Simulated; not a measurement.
**Charge state 0 of Mg_Li in LiF (Fm-3m)**

Wanted: the geometry of Mg_Li at charge 0 in LiF (Fm-3m), and the states that it brings. We take a cell of 54 host atoms with 1 Li taken out and 1 Mg put in.

Method: plane-wave PAW DFT, PBEsol; relaxation and single points of a defect supercell.

## 1. The starting structure

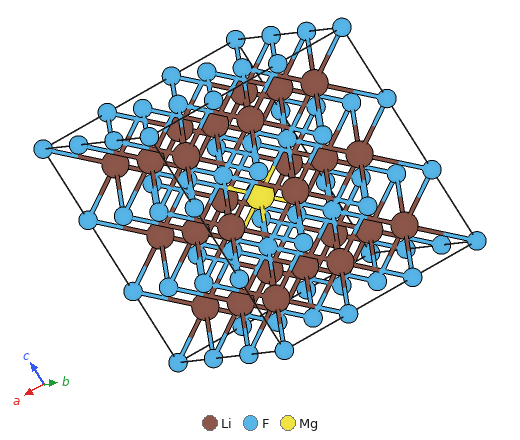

The starting structure, seen from a free direction (lithium brown, fluorine blue, magnesium yellow). Bonds to atoms that aren't drawn are left out. Some periodic images of atoms are drawn too.

The cell holds 54 atoms: 26 Li, 27 F and 1 Mg. Its edges and angles: a = 8.499 Å, b = 8.499 Å, c = 8.499 Å, α = 60.0°, β = 60.0°, γ = 60.0°. It derives from LiF (space group Fm-3m). Nearest the centre at fractional (0.667, 0.667, 0.333): Mg51 at 0.00 Å, F28 at 2.00 Å, F34 at 2.00 Å, F32 at 2.00 Å, F44 at 2.00 Å, F46 at 2.00 Å, F50 at 2.00 Å, Li13 at 2.83 Å.

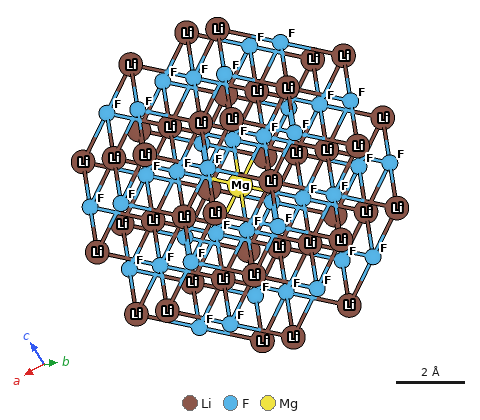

The atoms within 5 Å of the centre.

Screening for the image-charge correction: ε∞ = 2.09, ε0 = 9.46, from a response run on this crystal (DFPT, PBEsol) at that run's own cell.

The cell's shortest repeat is 8.5 Å.

The run is spin-polarised, with the moment locked to 1 μB.

## 2. Relaxing the atoms, PBEsol

Each atom starts 0.05 Å or so off its site in a random direction: a symmetric start keeps its symmetry, and would miss off-centre moves and Jahn–Teller distortions. Forces are taken at one point at (¼, ¼, ¼). The electron count is odd, so at least one spin is unpaired; this run locks the moment at 1 μB.

Contents of q0_M1.relax/input.yaml:

```yaml
crystal:
  lattice:
    - [0.0, 6.00988155, 6.00988155]
    - [6.00988155, 0.0, 6.00988155]
    - [6.00988155, 6.00988155, 0.0]
  atoms:
    - { symbol: Li, position: [0.0, 0.0, 0.0] }
    - { symbol: F, position: [0.16666667, 0.16666667, 0.16666667] }
    - { symbol: Li, position: [0.0, 0.0, 0.33333333] }
    - { symbol: F, position: [0.16666667, 0.16666667, 0.5] }
    - { symbol: Li, position: [0.0, 0.0, 0.66666667] }
    - { symbol: F, position: [0.16666667, 0.16666667, 0.83333333] }
    - { symbol: Li, position: [0.0, 0.33333333, 0.0] }
    - { symbol: F, position: [0.16666667, 0.5, 0.16666667] }
    - { symbol: Li, position: [0.0, 0.33333333, 0.33333333] }
    - { symbol: F, position: [0.16666667, 0.5, 0.5] }
    - { symbol: Li, position: [0.0, 0.33333333, 0.66666667] }
    - { symbol: F, position: [0.16666667, 0.5, 0.83333333] }
    - { symbol: Li, position: [0.0, 0.66666667, 0.0] }
    - { symbol: F, position: [0.16666667, 0.83333333, 0.16666667] }
    - { symbol: Li, position: [0.0, 0.66666667, 0.33333333] }
    - { symbol: F, position: [0.16666667, 0.83333333, 0.5] }
    - { symbol: Li, position: [0.0, 0.66666667, 0.66666667] }
    - { symbol: F, position: [0.16666667, 0.83333333, 0.83333333] }
    - { symbol: Li, position: [0.33333333, 0.0, 0.0] }
    - { symbol: F, position: [0.5, 0.16666667, 0.16666667] }
    - { symbol: Li, position: [0.33333333, 0.0, 0.33333333] }
    - { symbol: F, position: [0.5, 0.16666667, 0.5] }
    - { symbol: Li, position: [0.33333333, 0.0, 0.66666667] }
    - { symbol: F, position: [0.5, 0.16666667, 0.83333333] }
    - { symbol: Li, position: [0.33333333, 0.33333333, 0.0] }
    - { symbol: F, position: [0.5, 0.5, 0.16666667] }
    - { symbol: Li, position: [0.33333333, 0.33333333, 0.33333333] }
    - { symbol: F, position: [0.5, 0.5, 0.5] }
    - { symbol: Li, position: [0.33333333, 0.33333333, 0.66666667] }
    - { symbol: F, position: [0.5, 0.5, 0.83333333] }
    - { symbol: Li, position: [0.33333333, 0.66666667, 0.0] }
    - { symbol: F, position: [0.5, 0.83333333, 0.16666667] }
    - { symbol: Li, position: [0.33333333, 0.66666667, 0.33333333] }
    - { symbol: F, position: [0.5, 0.83333333, 0.5] }
    - { symbol: Li, position: [0.33333333, 0.66666667, 0.66666667] }
    - { symbol: F, position: [0.5, 0.83333333, 0.83333333] }
    - { symbol: Li, position: [0.66666667, 0.0, 0.0] }
    - { symbol: F, position: [0.83333333, 0.16666667, 0.16666667] }
    - { symbol: Li, position: [0.66666667, 0.0, 0.33333333] }
    - { symbol: F, position: [0.83333333, 0.16666667, 0.5] }
    - { symbol: Li, position: [0.66666667, 0.0, 0.66666667] }
    - { symbol: F, position: [0.83333333, 0.16666667, 0.83333333] }
    - { symbol: Li, position: [0.66666667, 0.33333333, 0.0] }
    - { symbol: F, position: [0.83333333, 0.5, 0.16666667] }
    - { symbol: Li, position: [0.66666667, 0.33333333, 0.33333333] }
    - { symbol: F, position: [0.83333333, 0.5, 0.5] }
    - { symbol: Li, position: [0.66666667, 0.33333333, 0.66666667] }
    - { symbol: F, position: [0.83333333, 0.5, 0.83333333] }
    - { symbol: Li, position: [0.66666667, 0.66666667, 0.0] }
    - { symbol: F, position: [0.83333333, 0.83333333, 0.16666667] }
    - { symbol: Mg, position: [0.66666667, 0.66666667, 0.33333333] }
    - { symbol: F, position: [0.83333333, 0.83333333, 0.5] }
    - { symbol: Li, position: [0.66666667, 0.66666667, 0.66666667] }
    - { symbol: F, position: [0.83333333, 0.83333333, 0.83333333] }
  host:
    repeats: [3, 3, 3]
    atoms:
      - { symbol: Li, position: [0.0, 0.0, 0.0] }
      - { symbol: F, position: [0.5, 0.5, 0.5] }
basis:
  ecutwfc: 420
  xc_grid: 2
hamiltonian:
  xc: pbesol
  pseudopotentials: { kind: paw, paw: { folder: soft_1 }, xc_functional: pbe }
kpoints:
  mp_grid: { grid: [1, 1, 1], shift: [0.25, 0.25, 0.25] }
magnetization:
  spin_polarized: true
  initial_magnetization: 1
  spin_locking: { lock_magnetization: hard }
scf:
  occupations: { method: fixed }
  max_iter: 80
output:
  forces: true
  charged_corrections:
    epsilon: 2.09
    static_epsilon: 9.46
    defect_position: [0.666667, 0.666667, 0.333333]
relax:
  f_tol: 0.02
  max_steps: 80
  random_displacement: { amplitude: 0.05, seed: 6236 }
checkpoint:
  write: "../q0_M1.relax.run"
  compress: false
  write_wavefunctions: true
  write_every: 100000
```

Started as:

```console
$ dft run input.yaml --threads 4 --pin off --max-ram 7536MiB --backend cpu --events-out ev --progress --plain --runs-dir out
```

Numbers of over 12 decimals in the logs are rounded to 6 here.

The log of the run:

```text
[... repeated set-up lines and file paths are left out, and long positions are rounded to six places ...]
Engine: dft, aarch64-unknown-linux-gnu
Pseudopotentials: kind: paw
Pseudopotential: Li, paw, valence charge 3, recommended cutoff 420 eV (normal), soft_1/Li.paw
Pseudopotential: F, paw, valence charge 7, recommended cutoff 420 eV (normal), soft_1/F.paw
Pseudopotential: Mg, paw, valence charge 10, recommended cutoff 420 eV (normal), soft_1/Mg.paw
Functional definition: PBEsol
  exchange = pbesol_x
  correlation = pbesol_c
Crystal: 54 atoms, lattice volume = 434.138 Å³
Basis set: ecut = 420 eV, 8441 PW (Γ), exchange–correlation on 120×120×120 points (8 copies of the dense FFT grid, shifted against one another)
Bands: 193, of which v1, the nominal top of the filled ones, is band 139 counted from 1 (138 counted from 0)
Symmetry: 1 space group operations
k-points: 1
Non-local potential: Li, projectors of the file, l = 0: 3, l = 1: 2, l = 2: 1
Non-local potential: F, projectors of the file, l = 0: 2, l = 1: 2, l = 2: 1
Non-local potential: Mg, projectors of the file, l = 0: 3, l = 1: 2, l = 2: 1
PAW form: soft (Blöchl's): semilocal exchange-correlation on the pseudo side does not see the compensation charge
PAW frozen core: F, regenerated for the run's functional, and the local potential with it (the file was generated under x = pbe(κ = 0.804, μ = 0.219515), c = pbe(β = 0.066725))
PAW frozen core: Mg, regenerated for the run's functional, and the local potential with it (the file was generated under x = pbe(κ = 0.804, μ = 0.219515), c = pbe(β = 0.066725))
PAW one-centre angular grid: Li, 110 points (default); XC on 64 Gauss nodes
PAW one-centre angular grid: F, 110 points (default); XC on 64 Gauss nodes
PAW one-centre angular grid: Mg, 110 points (default); XC on 64 Gauss nodes
Initial density: superposition of atomic densities (chi_scale 0.1, normalization cell, long waves kept (reshape's long-wave potential 0.43 eV rms))
Starting moments: Σ|m| = 1 μB on 54 of 54 sites
Initial wavefunctions: pseudopotential atomic-orbital guess
Functional: x = pbesol(κ = 0.804, μ = 0.123457), c = pbesol(β = 0.046)
SCF iter   1: F=—  HF=-28881.778921 eV  |F-HF|=—  |Δ(HF+E_count)|=         —  Δρ=4.00e-2 (↑3.81e-2 ↓4.00e-2)  dr2=1.80e1  dr2_m=8.31e-2  M=1.000 μB ∫|m|=1.008 μB  β_m=0.30  ethr=3.10e-3  ⟨swp⟩=5.0  Hψ=1172  notcnv=0  defer=98
preconditioner: auto → Resta (q_TF=auto, 2.531 Å⁻¹)  ε∞=3.3  [insulator: Δε(μ)=1.987 eV  Ē_g=15.009 eV  n_scr=112 (ndim 8)  ℏωp=22.8 eV  f_vac=0.000  ε∞_Penn≈3.3]
spin=Collinear: Resta preconditioning applied to the charge; magnetization (m = ρ↑ − ρ↓) channel mixes plain (no charge-response kernel on spin).
SCF iter   2: F=—  HF=-28880.948433 eV  |F-HF|=—  |Δ(HF+E_count)|=   8.30e-1  Δρ=2.60e-2 (↑2.41e-2 ↓2.60e-2)  dr2=7.53e0  dr2_m=3.29e-2  M=1.000 μB ∫|m|=1.008 μB  β_m=0.53  ethr=3.10e-3  ⟨swp⟩=2.5  Hψ=688  notcnv=0  defer=102
SCF iter   3: F=—  HF=-28881.432895 eV  |F-HF|=—  |Δ(HF+E_count)|=   4.84e-1  Δρ=7.50e-3 (↑6.88e-3 ↓7.50e-3)  dr2=6.85e-1  dr2_m=1.73e-3  M=1.000 μB ∫|m|=1.028 μB  β_m=0.61  ethr=2.72e-3  ⟨swp⟩=3.0  Hψ=651  notcnv=0  defer=94
SCF iter   4: F=—  HF=-28881.452125 eV  |F-HF|=—  |Δ(HF+E_count)|=   1.92e-2  Δρ=1.52e-3 (↑1.45e-3 ↓1.52e-3)  dr2=2.59e-2  dr2_m=1.03e-3  M=1.000 μB ∫|m|=1.044 μB  β_m=0.72  ethr=2.47e-4  ⟨swp⟩=2.0  Hψ=684  notcnv=0  defer=104
SCF iter   5: F=—  HF=-28881.467656 eV  |F-HF|=—  |Δ(HF+E_count)|=   1.55e-2  Δρ=4.04e-4 (↑3.94e-4 ↓4.04e-4)  dr2=1.37e-3  dr2_m=4.19e-5  M=1.000 μB ∫|m|=1.048 μB  β_m=0.86  ethr=9.34e-6  ⟨swp⟩=2.5  Hψ=577  notcnv=0  defer=105
SCF iter   6: F=—  HF=-28881.470040 eV  |F-HF|=—  |Δ(HF+E_count)|=   2.38e-3  Δρ=1.70e-4 (↑1.70e-4 ↓1.70e-4)  dr2=2.68e-4  dr2_m=9.68e-7  M=1.000 μB ∫|m|=1.049 μB  β_m=0.73  ethr=4.95e-7  ⟨swp⟩=2.0  Hψ=515  notcnv=0  defer=105
SCF iter   7: F=—  HF=-28881.469991 eV  |F-HF|=—  |Δ(HF+E_count)|=   4.93e-5  Δρ=3.72e-5 (↑3.72e-5 ↓3.49e-5)  dr2=1.34e-5  dr2_m=7.75e-7  M=1.000 μB ∫|m|=1.049 μB  β_m=0.83  ethr=9.67e-8  ⟨swp⟩=2.0  Hψ=511  notcnv=0  defer=105
SCF iter   8: F=-28881.470003 eV  HF=-28881.470003 eV  |F-HF|=1.94e-8  |Δ(HF+E_count)|=   1.16e-5  Δρ=5.73e-6 (↑5.73e-6 ↓5.67e-6)  dr2=6.30e-7  dr2_m=9.53e-9  M=1.000 μB ∫|m|=1.049 μB  ethr=3.61e-9  ⟨swp⟩=3.0  Hψ=942  notcnv=0
SCF 1 converged in 8 iterations: F = -28881.470003 eV  dr2 = 6.30e-7
  greatest PAW one-centre occupation: 1.000 electrons in one spin orbital (limit 2), on the Li atom at site 44 (counted from 0), in its partial waves of l = 0
relax step   1: F+E_penalty+E_count = -28881.47000252 eV  Δ(F+E_penalty+E_count) = +0.000e0 eV  max|allowed force component| = 5.783e-1 eV/Å  Δτ_max = 0.0000 Å  (8 SCF iters, dr2 threshold 1.00e-5 eV, accepted)
[... the SCF cycles and remarks between the steps are left out from here to the last step ...]
relax step   2: F+E_penalty+E_count = -28881.76717527 eV  Δ(F+E_penalty+E_count) = -2.972e-1 eV  max|allowed force component| = 3.366e-1 eV/Å  Δτ_max = 0.0554 Å  (5 SCF iters, dr2 threshold 2.09e-5 eV, accepted)
relax step   3: F+E_penalty+E_count = -28881.96340862 eV  Δ(F+E_penalty+E_count) = -1.962e-1 eV  max|allowed force component| = 3.656e-2 eV/Å  Δτ_max = 0.0775 Å  (6 SCF iters, dr2 threshold 7.08e-6 eV, accepted)
SCF iter   1: F=—  HF=-28881.963873 eV  |F-HF|=—  |Δ(HF+E_count)|=         —  Δρ=3.83e-4 (↑3.73e-4 ↓3.83e-4)  dr2=1.16e-3  dr2_m=5.73e-5  M=1.000 μB ∫|m|=1.050 μB  β_m=0.30  ethr=4.47e-6  ⟨swp⟩=5.0  Hψ=751  notcnv=0  defer=105
SCF iter   2: F=—  HF=-28881.963927 eV  |F-HF|=—  |Δ(HF+E_count)|=   5.32e-5  Δρ=2.74e-4 (↑2.57e-4 ↓2.74e-4)  dr2=6.12e-4  dr2_m=2.67e-5  M=1.000 μB ∫|m|=1.050 μB  β_m=0.65  ethr=4.20e-7  ⟨swp⟩=1.0  Hψ=402  notcnv=0  defer=105
SCF iter   3: F=—  HF=-28881.963965 eV  |F-HF|=—  |Δ(HF+E_count)|=   3.83e-5  Δρ=4.45e-5 (↑3.77e-5 ↓4.45e-5)  dr2=2.56e-5  dr2_m=1.92e-7  M=1.000 μB ∫|m|=1.050 μB  β_m=0.61  ethr=2.21e-7  ⟨swp⟩=2.0  Hψ=542  notcnv=0  defer=98
SCF iter   4: F=—  HF=-28881.964548 eV  |F-HF|=—  |Δ(HF+E_count)|=   5.83e-4  Δρ=1.72e-5 (↑1.72e-5 ↓1.69e-5)  dr2=2.88e-6  dr2_m=2.11e-7  M=1.000 μB ∫|m|=1.050 μB  β_m=0.80  ethr=9.23e-9  ⟨swp⟩=2.0  Hψ=511  notcnv=0  defer=92
iter 5 did not close the SCF: its close was put off for a magnetic moment that had not settled (scf_convergence_deferred on its scf_iter line)
SCF iter   5: F=-28881.964548 eV  HF=-28881.964548 eV  |F-HF|=8.65e-9  |Δ(HF+E_count)|=   3.41e-7  Δρ=2.60e-6 (↑2.50e-6 ↓2.60e-6)  dr2=9.57e-8  dr2_m=1.35e-9  M=1.000 μB ∫|m|=1.050 μB  β_m=0.87  ethr=3.61e-11  ⟨swp⟩=3.0  Hψ=1211  notcnv=0
SCF iter   6: F=-28881.964548 eV  HF=-28881.964548 eV  |F-HF|=2.13e-8  |Δ(HF+E_count)|=   2.19e-8  Δρ=1.73e-6 (↑1.66e-6 ↓1.73e-6)  dr2=2.86e-8  dr2_m=1.44e-10  M=1.000 μB ∫|m|=1.050 μB  ethr=3.45e-11  ⟨swp⟩=2.0  Hψ=969  notcnv=0
SCF 4 converged in 6 iterations: F = -28881.964548 eV  dr2 = 2.86e-8
relax step   4: F+E_penalty+E_count = -28881.96454789 eV  Δ(F+E_penalty+E_count) = -1.139e-3 eV  max|allowed force component| = 1.664e-2 eV/Å  Δτ_max = 0.0092 Å  (6 SCF iters, accepted)
NSCF: frozen V_eff on 1 k-points
the band table was solved once a step of the walk had ended and its energy, with any forces and stress, was formed, with the checks that follow a solve (1837 applications of the Hamiltonian). They found nothing against the state; [...]
SCF converged after 6 iterations
Stability checked in part: among states of this total moment the steps that led to this state did not find it unstable. No probe was made; neither looks for a lower state of another moment (fixed_total_moment; see scf.lower_state_search)
Magnetization: 1.0000 μB (139.0000 up, 138.0000 down)
Absolute magnetization: 1.0506 μB (∫|ρ↑−ρ↓|, with the PAW one-centre terms)
Spin contamination: 0.0007 ħ² per cell (⟨S²⟩ above its minimum at these occupations)
Per-site moments (μB) at R_I (Å): [(0.0032234, 0.811231), (0.000779297, 0.807111), (0.00230523, 0.820394), [... 51 left out ...]
Free energy (F): -28881.964548 eV
Harris-Foulkes:  -28881.964548 eV  (|F-HF|=2.13e-8)
Internal energy: -28881.964548 eV  (E = F + TS)
E sigma→0 (E₀):  -28881.964548 eV
Fermi energy:    9.788550 (↑ 9.788550, ↓ 1.201700) eV
--- Per-component energies (eV) ---
  E_band       = -3350.998778
  E_kinetic    = 5888.412522
  E_local      = -18953.354448  (includes V_loc(G=0)·N_el)
  E_nonlocal   = 2054.968051
  E_hartree    = 6559.682031
  E_xc         = -2338.373624
  E_vxc        = -3021.245475  (∫ρ·V_xc dr)
  E_paw        = -6231.907240  (= ΣΔE_a)
  E_vpaw       = -2439.164275  (= ΣTr[D̂ρ^β])
  E_aug_tail   = 0.026650  (compensation charges beyond the density's cutoff)
  E_ewald      = -15862.623303
  E_core_change = 1.204814  (= ΣΔE_core)
  E_smearing   = -0.000000  (= −TS)
  E_closure    = -0.000000  (closes the sum)
  Σ components = -28881.964548   (vs F -28881.964548, Δ=0.00e0)
--- Forces (eV/Å), atoms counted from 1 ---
  atom   1  Li     0.00351357    -0.00057461    -0.00116777
  atom   2  F     -0.00108382    -0.00118736     0.00203913
  [... 25 atoms left out ...]
  atom  28  F      0.00602030    -0.00581990    -0.01663550
  [... 3 atoms left out ...]
  atom  32  F     -0.00971564    -0.01613339    -0.00749778
  [... 1 atom left out ...]
  atom  34  F      0.01470334     0.01103482    -0.00514081
  atom  35  Li    -0.00561019    -0.00115056     0.00550727
  [... 8 atoms left out ...]
  atom  44  F     -0.01603668    -0.01050488     0.00746503
  [... 1 atom left out ...]
  atom  46  F      0.00936382     0.01487085     0.00611254
  atom  47  Li    -0.00333966    -0.00032444     0.00148822
  [... 2 atoms left out ...]
  atom  50  F     -0.00631435     0.00500329     0.01398871
  atom  51  Mg     0.00133546     0.00013276    -0.00089301
  [... 1 atom left out ...]
  atom  53  Li    -0.00718093    -0.00644477     0.00189644
  [... 1 atom left out ...]
  max |Σ_I F_I| component: 1.53e-5 eV/Å
--- Band table (eV) ---
  k-point 0 ↑: bands = ["-68.9365", "-38.8742", "-38.8488", "-38.8460", [... 185 left out ...] "18.4863", "18.6250", "19.0262", "19.0553"]
  k-point 0 ↓: bands = ["-68.8905", "-38.8606", "-38.8333", "-38.8306", [... 185 left out ...] "18.5761", "18.7432", "19.1261", "19.2087"]
--- Relaxed structure (4 steps of the walk, 4 accepted, 0 SCFs on fresh bases) ---
  F+E_penalty+E_count = -28881.96454789 eV   max|allowed force component| = 1.664e-2 eV/Å
  atoms:
    - { symbol: Li, position: [0.001306, 0.001227, -0.001210] }
    - { symbol: F, position: [0.166298, 0.166209, 0.166550] }
    [... 25 atoms left out ...]
    - { symbol: F, position: [0.495341, 0.494789, 0.504522] }
    [... 3 atoms left out ...]
    - { symbol: F, position: [0.495059, 0.837551, 0.162442] }
    [... 1 atom left out ...]
    - { symbol: F, position: [0.495317, 0.837972, 0.504633] }
    - { symbol: Li, position: [0.324326, 0.666348, 0.675682] }
    [... 8 atoms left out ...]
    - { symbol: F, position: [0.837284, 0.494610, 0.162820] }
    [... 1 atom left out ...]
    - { symbol: F, position: [0.837708, 0.495069, 0.504946] }
    - { symbol: Li, position: [0.666328, 0.324500, 0.675550] }
    [... 2 atoms left out ...]
    - { symbol: F, position: [0.837437, 0.837866, 0.162834] }
    - { symbol: Mg, position: [0.666412, 0.666302, 0.333654] }
    [... 1 atom left out ...]
    - { symbol: Li, position: [0.666324, 0.666256, 0.675540] }
    [... 1 atom left out ...]
```

Elapsed: 30 s, on 4 threads of Arm Neoverse V1, shared host; peak memory 1.2 GiB.

The steps of the relaxation:

```csv
step,energy less that of the first step (eV),largest force component (eV/Å)
1,0.0000,0.5783
2,-0.2972,0.3366
3,-0.4934,0.0366
4,-0.4945,0.0166
```

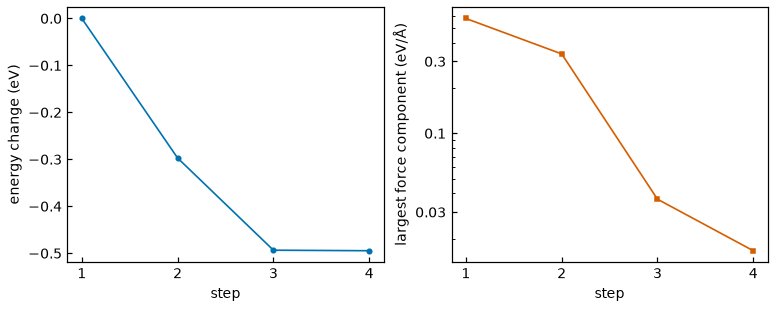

Energy and largest force along the relaxation.

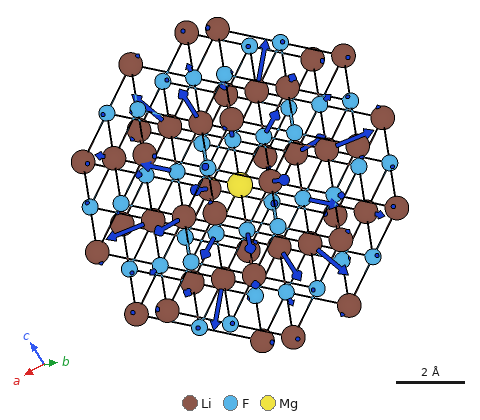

Displacements in the relaxation from the typed sites near the centre, exaggerated, the mean shift taken out; the longest in the cell stands for 0.07 Å.

The atoms that moved most (Å, from the sites as typed, ahead of the random displacement, the mean shift of all atoms taken out):

| atom | dx | dy | dz | length |
| --- | --- | --- | --- | --- |
| Li35 | 0.052 | 0.000 | -0.052 | 0.074 |
| Li13 | -0.052 | 0.000 | 0.052 | 0.073 |
| Li49 | -0.051 | -0.051 | 0.000 | 0.072 |
| Li47 | 0.000 | 0.051 | -0.051 | 0.072 |
| Li37 | 0.000 | -0.051 | 0.051 | 0.072 |
| Li53 | 0.051 | 0.051 | -0.001 | 0.072 |
| Li21 | 0.051 | -0.051 | 0.000 | 0.072 |
| Li15 | 0.000 | 0.051 | 0.051 | 0.072 |

The largest force component ends at 0.0166 eV/Å, within the tolerance of 0.02 eV/Å. The energy fell by 0.49 eV, counted from the randomly displaced start.

Neighbours of Mg51 at the end:

```
atom  distance (Å)
 F44         2.059
 F32         2.059
 F28         2.059
 F46         2.059
 F50         2.059
 F34         2.059
Li39         2.903
Li45         2.904
Li15         2.905
 Li9         2.905
Li33         2.905
Li37         2.905
Li21         2.905
Li53         2.905
Li47         2.905
Li49         2.905
```

(Part 1 of 2 ends here.)

[Logs are printed without paths, hosts, clocks, repeated set-up lines and the standing remarks that a program may print on its own settings, such as how far it seeks lower states.]

[Hosts, paths, dates, database ids (printed as entryN), source tags and the programs' standing remarks are cut or masked in the printed files.]

[A defect's name tells the site on which it was built; relaxed atoms can leave that site.]

[For some hosts the program warned that the k-mesh of the response run may be too coarse for force constants and the static dielectric constant; such warnings are not shown here.]
